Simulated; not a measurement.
# Resistivity of LaRhSi₃ from phonon scattering

LaRhSi₃, tetragonal, space group I4mm (No. 107); a = 4.239 Å and c = 9.793 Å. Computed with PBEsol: phonons by linear response on 4 × 4 × 4 wavevectors and couplings interpolated to a 20 × 20 × 20 mesh, at the computed lattice constants.

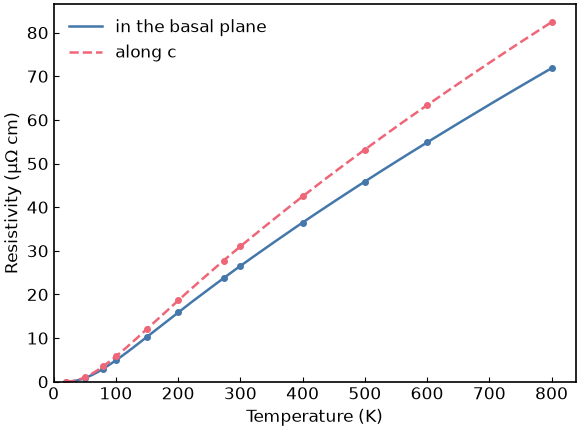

At 300 K scattering by phonons gives 26.5 μΩ cm in the basal plane and 31.0 μΩ cm along c. Above room temperature the resistivity in the basal plane rises as T to the power 1.02, in proportion to T, as the number of phonons does. Between 20 and 50 K the resistivity rises as T to the power 4.2: fewer phonons are excited, and those that are scatter electrons through small angles. Between the two finest meshes of electron states the mean over directions at 300 K still changes by 3 %. Impurities, defects and surfaces, which add to the resistivity of a real sample, are left out.

Run time: 5.4 min on 1 × NVIDIA GB200 (shared by up to 2 runs) with 16 threads of Arm Neoverse V2, shared host (DFPT phonons and electron-phonon coupling, PBEsol, LaSi3Rh, 5 atoms, k-mesh 12×12×12, cutoff 420 eV, q-mesh 4×4×4, dense mesh 20×20×20).
